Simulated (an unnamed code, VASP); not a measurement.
# CePd3: VASP beside the unnamed code

Wanted: the spread between two codes on one cell, functional and k mesh. The cell comes out of the VASP series on this material, whose earlier steps may have relaxed, scaled or displaced it; both programs get it as it stands.

Main program and level: unnamed code; plane waves, with VASP 6.6.1 beside it; relaxation of cell and atoms at PBEsol with D3(BJ) and relaxation of cell and atoms at PBE with D3(BJ).

In doubt: a part-filled 4f shell, where there is one, can sit in one of many states, so energies may not be the lowest and differences between runs may mislead; derivatives with an open 4f shell can jump between states, which bears on forces and vibrations.

## (1) The starting structure

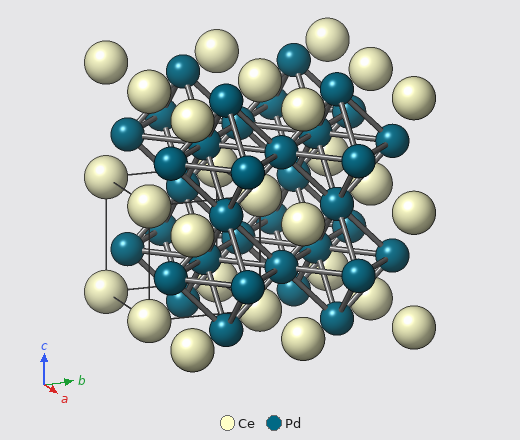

The starting structure, seen slightly off an axis (cerium light yellow, palladium blue). 2×2×2 cells are drawn. Some periodic images of atoms are drawn too.

Structure file:

```cif
data_structure
_symmetry_space_group_name_H-M 'P 1'
_symmetry_Int_Tables_number 1
_cell_length_a 4.0326
_cell_length_b 4.0326
_cell_length_c 4.0326
_cell_angle_alpha 90.000
_cell_angle_beta 90.000
_cell_angle_gamma 90.000
_cell_volume 65.58
loop_
_atom_site_label
_atom_site_type_symbol
_atom_site_fract_x
_atom_site_fract_y
_atom_site_fract_z
_atom_site_occupancy
Ce1 Ce 0.00000 0.00000 0.00000 1
Pd2 Pd 0.50000 0.50000 0.00000 1
Pd3 Pd 0.00000 0.50000 0.50000 1
Pd4 Pd 0.50000 0.00000 0.50000 1
```

## (2) the unnamed code: relaxation of cell and atoms, PBEsol with D3(BJ)

The unnamed code runs on its default PAW (the set named soft_2) files.

The relaxed volume is the usual yardstick between codes: its relative difference is about their pressure difference at one cell divided by the bulk modulus.

input.yaml

```yaml
crystal:
  lattice:
    - [4.0325796175, 0.0, 0.0]
    - [0.0, 4.0325796175, 0.0]
    - [0.0, 0.0, 4.0325796175]
  atoms:
    - { symbol: Ce, position: [0.0, 0.0, 0.0], spin: 1.0 }
    - { symbol: Pd, position: [0.5, 0.5, 0.0] }
    - { symbol: Pd, position: [0.0, 0.5, 0.5] }
    - { symbol: Pd, position: [0.5, 0.0, 0.5] }
hamiltonian:
  xc: pbesol
  pseudopotentials: { kind: paw }
  dispersion: d3bj
magnetization:
  spin_polarized: true
kpoints:
  mp_grid: { grid: [8, 8, 8] }
scf:
  occupations: { method: methfessel_paxton, width: 0.15 }
relax:
  f_tol: 0.01
  max_steps: 60
  cell: { stress_tol: 0.05 }
output:
  forces: true
  stress: true
```

Started as:

```console
dft run input.yaml --threads 4 --pin off --max-ram 9216MiB --backend cpu --events-out ev --progress --plain --runs-dir out
```

Numbers of over 12 decimals in the logs are rounded to 6 here.

The log of the run:

```text
band count auto-derived: 43 (N_el = 66.0; filled up to band 33; 41 by the electrons, moments and atoms)
Engine: dft, aarch64-unknown-linux-gnu
Pseudopotentials: kind: paw
Pseudopotential: Ce, paw, valence charge 12, recommended cutoff 420 eV (normal), Ce.paw
Pseudopotential: Pd, paw, valence charge 18, recommended cutoff 420 eV (normal), Pd.paw
Functional definition: PBEsol
  exchange = pbesol_x
  correlation = pbesol_c
Crystal: 4 atoms, lattice volume = 65.577 Å³
Basis set: ecut = 420 eV, 1309 PW (Γ), exchange–correlation on 54×54×54 points (8 copies of the dense FFT grid, shifted against one another)
Bands: 43, of which v1, the nominal top of the filled ones, is band 33 counted from 1 (32 counted from 0)
Symmetry: 48 space group operations
Space group: Pm-3m (ITA 221), of the structure as read, at distance tolerance 4.0e-5 Å
Magnetic group: BNS 221.92 (UNI 1594), of the structure as read, at distance tolerance 4.0e-5 Å
k-points: 35 of 512
Non-local potential: Ce, projectors of the file, l = 0: 3, l = 1: 2, l = 2: 2, l = 3: 3
Non-local potential: Pd, projectors of the file, l = 0: 2, l = 1: 2, l = 2: 2, l = 3: 1
PAW form: soft (Blöchl's): semilocal exchange-correlation on the pseudo side does not see the compensation charge
PAW frozen core: Ce, regenerated for the run's functional, and the local potential with it (the file was generated under x = pbe(κ = 0.804, μ = 0.219515), c = pbe(β = 0.066725))
PAW frozen core: Pd, regenerated for the run's functional, and the local potential with it (the file was generated under x = pbe(κ = 0.804, μ = 0.219515), c = pbe(β = 0.066725))
PAW one-centre angular grid: Ce, 590 points (default); XC on 64 Gauss nodes
PAW one-centre angular grid: Pd, 590 points (default); XC on 64 Gauss nodes
Initial density: superposition of atomic densities (chi_scale 0.1, normalization cell, long waves kept (reshape's long-wave potential 0.00 eV rms))
Starting moments: Σ|m| = 1 μB on 1 of 4 sites
Initial wavefunctions: pseudopotential atomic-orbital guess
Functional: x = pbesol(κ = 0.804, μ = 0.123457), c = pbesol(β = 0.046)
SCF iter   1: F=—  HF=-27224.440307 eV  |F-HF|=—  |Δ(HF+E_count)|=         —  Δρ=1.54e-1 (↑1.54e-1 ↓1.53e-1)  dr2=7.40e1  dr2_m=4.87e-1  M=0.042 μB ∫|m|=0.178 μB  β_m=0.30  ethr=3.10e-3  ⟨swp⟩=5.1  Hψ=10097  notcnv=0
Mixer restart at iter 1: flushing history
preconditioner: auto → Kerker (q_TF=auto, 2.731 Å⁻¹)  [metal: Δε(μ)=0.050 eV  Ē_g=7.270 eV  σ=0.150 eV  W_gap=0.19  n_scr=26 (ndim 8)  ℏωp=29.0 eV  f_vac=0.002  D(μ)=1.46/eV (n_scr^D=6)]
spin=Collinear: Kerker preconditioning applied to the charge; magnetization (m = ρ↑ − ρ↓) channel mixes plain (no charge-response kernel on spin).
SCF iter   2: F=—  HF=-27213.170753 eV  |F-HF|=—  |Δ(HF+E_count)|=    1.13e1  Δρ=6.87e-2 (↑6.87e-2 ↓6.67e-2)  dr2=1.09e1  dr2_m=2.28e-1  M=0.042 μB ∫|m|=0.149 μB  β_m=0.39  ethr=3.10e-3  ⟨swp⟩=2.9  Hψ=6870  notcnv=0  defer=83
SCF iter   3: F=—  HF=-27210.794756 eV  |F-HF|=—  |Δ(HF+E_count)|=         —  Δρ=2.62e-2 (↑2.40e-2 ↓2.62e-2)  dr2=7.92e-1  dr2_m=3.26e-2  M=0.109 μB ∫|m|=0.169 μB  β_m=0.39  ethr=3.10e-3  ⟨swp⟩=3.6  Hψ=6400  notcnv=0  defer=7
Mixer restart at iter 3: flushing history
SCF iter   4: F=—  HF=-27210.677638 eV  |F-HF|=—  |Δ(HF+E_count)|=   1.17e-1  Δρ=1.67e-2 (↑1.45e-2 ↓1.67e-2)  dr2=3.13e-1  dr2_m=1.11e-2  M=0.116 μB ∫|m|=0.170 μB  β_m=0.69  ethr=1.20e-3  ⟨swp⟩=2.2  Hψ=3644  notcnv=0  defer=7
SCF iter   5: F=—  HF=-27210.632387 eV  |F-HF|=—  |Δ(HF+E_count)|=   4.53e-2  Δρ=2.82e-3 (↑2.64e-3 ↓2.82e-3)  dr2=2.95e-2  dr2_m=2.67e-5  M=0.119 μB ∫|m|=0.158 μB  β_m=0.85  ethr=4.74e-4  ⟨swp⟩=2.3  Hψ=5260  notcnv=0  defer=7
SCF iter   6: F=—  HF=-27210.639113 eV  |F-HF|=—  |Δ(HF+E_count)|=   6.73e-3  Δρ=1.85e-3 (↑1.85e-3 ↓1.60e-3)  dr2=8.04e-3  dr2_m=1.46e-5  M=0.123 μB ∫|m|=0.159 μB  β_m=0.92  ethr=4.47e-5  ⟨swp⟩=2.1  Hψ=5636  notcnv=0  defer=5
SCF iter   7: F=—  HF=-27210.640280 eV  |F-HF|=—  |Δ(HF+E_count)|=   1.17e-3  Δρ=6.42e-4 (↑6.42e-4 ↓5.36e-4)  dr2=2.03e-3  dr2_m=7.51e-6  M=0.124 μB ∫|m|=0.159 μB  β_m=0.93  ethr=1.22e-5  ⟨swp⟩=2.0  Hψ=5373  notcnv=0  defer=5
SCF iter   8: F=—  HF=-27210.639822 eV  |F-HF|=—  |Δ(HF+E_count)|=   4.58e-4  Δρ=3.33e-4 (↑1.44e-4 ↓3.33e-4)  dr2=9.75e-5  dr2_m=1.06e-5  M=0.128 μB ∫|m|=0.164 μB  β_m=0.97  ethr=3.08e-6  ⟨swp⟩=2.0  Hψ=5028  notcnv=0  defer=5
SCF iter   9: F=—  HF=-27210.640591 eV  |F-HF|=—  |Δ(HF+E_count)|=   7.69e-4  Δρ=1.14e-4 (↑7.18e-5 ↓1.14e-4)  dr2=1.13e-5  dr2_m=3.13e-6  M=0.130 μB ∫|m|=0.166 μB  β_m=0.98  ethr=1.48e-7  ⟨swp⟩=2.1  Hψ=5279  notcnv=0  defer=4
SCF iter  10: F=—  HF=-27210.611132 eV  |F-HF|=—  |Δ(HF+E_count)|=         —  Δρ=3.14e-3 (↑1.59e-3 ↓3.14e-3)  dr2=1.75e-3  dr2_m=3.29e-3  M=0.182 μB ∫|m|=0.219 μB  β_m=0.98  ethr=1.71e-8  ⟨swp⟩=2.0  Hψ=4673  notcnv=0  defer=4
Mixer restart at iter 10: flushing history
iteration 10: the input's own smearing fills from here on; a Gaussian of 0.15 eV has filled iterations ahead of it
SCF iter  11: F=—  HF=-27210.614203 eV  |F-HF|=—  |Δ(HF+E_count)|=   3.07e-3  S|Δr|=    0.00e0  Δρ=4.77e-3 (↑4.77e-3 ↓6.11e-4)  dr2=2.26e-2  dr2_m=2.85e-3  M=0.220 μB ∫|m|=0.275 μB  β_m=0.82  ethr=1.71e-8  ⟨swp⟩=3.6  Hψ=7877  notcnv=0  defer=4  recentre
SCF iter  12: F=—  HF=-27210.612830 eV  |F-HF|=—  |Δ(HF+E_count)|=   1.37e-3  S|Δr|=    0.00e0  Δρ=2.62e-3 (↑5.19e-4 ↓2.62e-3)  dr2=7.36e-3  dr2_m=8.63e-4  M=0.206 μB ∫|m|=0.258 μB  β_m=0.66  ethr=1.71e-8  ⟨swp⟩=3.7  Hψ=8001  notcnv=0  defer=4
SCF iter  13: F=—  HF=-27210.612514 eV  |F-HF|=—  |Δ(HF+E_count)|=   3.16e-4  S|Δr|=    0.00e0  Δρ=5.45e-4 (↑5.45e-4 ↓3.60e-4)  dr2=3.94e-4  dr2_m=3.06e-5  M=0.213 μB ∫|m|=0.283 μB  β_m=0.75  ethr=1.71e-8  ⟨swp⟩=3.0  Hψ=7512  notcnv=0  defer=4
SCF iter  14: F=—  HF=-27210.612440 eV  |F-HF|=—  |Δ(HF+E_count)|=   7.45e-5  S|Δr|=    0.00e0  Δρ=1.73e-4 (↑1.73e-4 ↓1.46e-4)  dr2=1.82e-5  dr2_m=1.23e-5  M=0.215 μB ∫|m|=0.285 μB  β_m=0.77  ethr=1.71e-8  ⟨swp⟩=3.0  Hψ=6559  notcnv=0  defer=3
SCF iter  15: F=—  HF=-27210.612446 eV  |F-HF|=—  |Δ(HF+E_count)|=   5.91e-6  S|Δr|=    0.00e0  Δρ=8.69e-5 (↑7.80e-5 ↓8.69e-5)  dr2=7.65e-8  dr2_m=4.08e-6  M=0.215 μB ∫|m|=0.284 μB  β_m=0.88  ethr=1.71e-8  ⟨swp⟩=2.0  Hψ=4440  notcnv=0  defer=3
SCF iter  16: F=—  HF=-27210.612447 eV  |F-HF|=—  |Δ(HF+E_count)|=   1.27e-6  S|Δr|=    0.00e0  Δρ=2.70e-5 (↑2.70e-5 ↓2.49e-5)  dr2=3.75e-9  dr2_m=4.03e-7  M=0.216 μB ∫|m|=0.287 μB  β_m=0.88  ethr=1.16e-10  ⟨swp⟩=4.9  Hψ=10443  notcnv=0
SCF iter  17: F=—  HF=-27210.612447 eV  |F-HF|=—  |Δ(HF+E_count)|=   9.84e-8  S|Δr|=    0.00e0  Δρ=1.50e-5 (↑1.50e-5 ↓1.43e-5)  dr2=4.39e-10  dr2_m=1.29e-7  M=0.216 μB ∫|m|=0.287 μB  β_m=0.94  ethr=5.68e-12  ⟨swp⟩=3.5  Hψ=7153  notcnv=0
iter 18 did not close the SCF: its close was put off for a magnetic moment that had not settled (scf_convergence_deferred on its scf_iter line)
SCF iter  18: F=-27210.612447 eV  HF=-27210.612447 eV  |F-HF|=1.84e-9  |Δ(HF+E_count)|=   3.09e-8  S|Δr|=    0.00e0  Δρ=3.65e-6 (↑3.65e-6 ↓3.56e-6)  dr2=2.22e-11  dr2_m=7.79e-9  M=0.216 μB ∫|m|=0.287 μB  β_m=0.97  ethr=1.00e-12  ⟨swp⟩=3.1  Hψ=6318  notcnv=0
SCF iter  19: F=-27210.612447 eV  HF=-27210.612447 eV  |F-HF|=8.00e-11  |Δ(HF+E_count)|=   2.39e-9  S|Δr|=    0.00e0  Δρ=4.24e-7 (↑1.57e-7 ↓4.24e-7)  dr2=9.35e-11  dr2_m=4.75e-11  M=0.216 μB ∫|m|=0.287 μB  ethr=1.00e-12  ⟨swp⟩=1.0  Hψ=8309  notcnv=0
SCF 1 converged in 19 iterations: F = -27210.612447 eV  dr2 = 9.35e-11
  greatest PAW one-centre occupation: 0.999 electrons in one spin orbital (limit 2), on the Pd atom at site 2 (counted from 0), in its partial waves of l = 0
relax step   1: F+E_penalty+E_count = -27210.61244702 eV  Δ(F+E_penalty+E_count) = +0.000e0 eV  max|allowed force component| = 3.834e-28 eV/Å  Δτ_max = 0.0000 Å  P = +0.334 GPa  Ω = 65.577 Å³  (19 SCF iters, dr2 threshold 1.00e-7 eV, accepted)
[...]
relax step   2: F+E_penalty+E_count = -27210.61208800 eV  Δ(F+E_penalty+E_count) = +3.590e-4 eV  max|allowed force component| = 1.732e-29 eV/Å  Δτ_max = 0.0000 Å  P = -0.570 GPa  Ω = 65.923 Å³  energy of the carried Pulay correction = -9.852e-5 eV  (7 SCF iters, dr2 threshold 2.79e-7 eV, rejected (line search))
[...]
relax step   3: F+E_penalty+E_count = -27210.61254276 eV  Δ(F+E_penalty+E_count) = -9.574e-5 eV  max|allowed force component| = 2.417e-28 eV/Å  Δτ_max = 0.0000 Å  P = -0.002 GPa  Ω = 65.704 Å³  energy of the carried Pulay correction = -3.636e-5 eV  (10 SCF iters, accepted)
[...]
relax step   4: F+E_penalty+E_count = -27210.61257460 eV  Δ(F+E_penalty+E_count) = -3.184e-5 eV  max|allowed force component| = 6.495e-29 eV/Å  Δτ_max = 0.0000 Å  P = -0.003 GPa  Ω = 65.704 Å³  stress off target by 2.87e-3 GPa  SCF on the basis re-selected at this cell (its energy is not comparable with the rows above)  (5 SCF iters)
basis re-selected at this cell: Δ(F+E_penalty+E_count) = -3.184e-5 eV, ΔP = -0.001 GPa vs the last step (what re-selecting the basis moved, of the pressure what is left beyond the Pulay correction that the steps carried, after the strain that the cell walked since its last selection, with what the two solves' SCF thresholds leave and, on support functions, any second-order correction that the steps lacked; it is no m [...]
SCF converged after 5 iterations
Stability not checked: this state was not tested for a lower state beside it, because cold or Methfessel-Paxton smearing, or corrected tetrahedra, fill the levels in a way that the test cannot read (fill_not_monotonic; see scf.lower_state_search)
Magnetization: 0.2170 μB (33.1085 up, 32.8915 down)
Absolute magnetization: 0.2885 μB (∫|ρ↑−ρ↓|, with the PAW one-centre terms)
Spin contamination: 0.0023 ħ² per cell (⟨S²⟩ above its minimum at these occupations)
Per-site moments (μB) at R_I (Å): [(0.238369, 1.176992), (-0.010815, 1.176992), (-0.010815, 1.176992), (-0.010815, 1.176992)]
Free energy (F): -27210.612575 eV
Harris-Foulkes:  -27210.612575 eV  (|F-HF|=7.28e-12)
Internal energy: -27210.641070 eV  (E = F + TS)
E sigma→0 (E₀):  -27210.619698 eV
Entropy (-TS):   0.028495 eV (7.124 meV/atom)
Fermi energy:    20.676706 eV
--- Per-component energies (eV) ---
  E_band       = -355.152739
  E_kinetic    = 1929.205837
  E_local      = -6063.675569  (includes V_loc(G=0)·N_el)
  E_nonlocal   = 609.072665
  E_hartree    = 2508.250519
  E_xc         = -732.520418
  E_vxc        = -890.815933  (∫ρ·V_xc dr)
  E_paw        = -16442.155545  (= ΣΔE_a)
  E_vpaw       = -955.441415  (= ΣTr[D̂ρ^β])
  E_aug_tail   = 0.000515  (compensation charges beyond the density's cutoff)
  E_ewald      = -9017.261216
  E_disp       = -2.691724  (pairwise vdW)
  E_core_change = 1.133868  (= ΣΔE_core)
  E_smearing   = 0.028495  (= −TS)
  E_closure    = 0.000000  (closes the sum)
  Σ components = -27210.612575   (vs F -27210.612575, Δ=0.00e0)
--- Forces (eV/Å), atoms counted from 1 ---
  atom   1  Ce    -0.00000000    -0.00000000    -0.00000000
  atom   2  Pd    -0.00000000     0.00000000     0.00000000
  atom   3  Pd    -0.00000000    -0.00000000     0.00000000
  atom   4  Pd     0.00000000    -0.00000000     0.00000000
  max |Σ_I F_I| component: 7.68e-29 eV/Å
--- Stress (GPa, compression-positive) ---
       -0.002868      -0.000000      -0.000000
       -0.000000      -0.002868       0.000000
       -0.000000       0.000000      -0.002868
  P = ⅓ Tr σ = -0.0029 GPa (-0.029 kbar)
--- Relaxed structure (3 steps of the walk, 2 accepted, 1 SCFs on fresh bases) ---
  F+E_penalty+E_count = -27210.61257460 eV   max|allowed force component| = 6.495e-29 eV/Å   (the final SCF, on the basis selected at the relaxed cell)
  cell:  # Å, volume = 65.7043 Å³
    - [4.035196, 0, 0]
    - [0, 4.035196, 0]
    - [0.0, 0, 4.035196]
  atoms:
    - { symbol: Ce, position: [0, 0, 0] }
    - { symbol: Pd, position: [0.500000, 0.500000, 0] }
    - { symbol: Pd, position: [0, 0.500000, 0.500000] }
    - { symbol: Pd, position: [0.500000, 0, 0.500000] }
```

The job ended after 18 s (4 threads of Arm Neoverse V1, shared host; peak memory 0.49 GiB; 65 s of CPU time).

(Continued in part 2 of 2.)

[Lines on the potential files, build, host, timing and source positions are cut from VASP's logs without a mark.]

[Logs are printed without paths, hosts, clocks, repeated set-up lines and the standing remarks that a program may print on its own settings, such as how far it seeks lower states.]

[Hosts, paths, dates, database ids (printed as entryN), source tags and the programs' standing remarks are cut or masked in the printed files.]
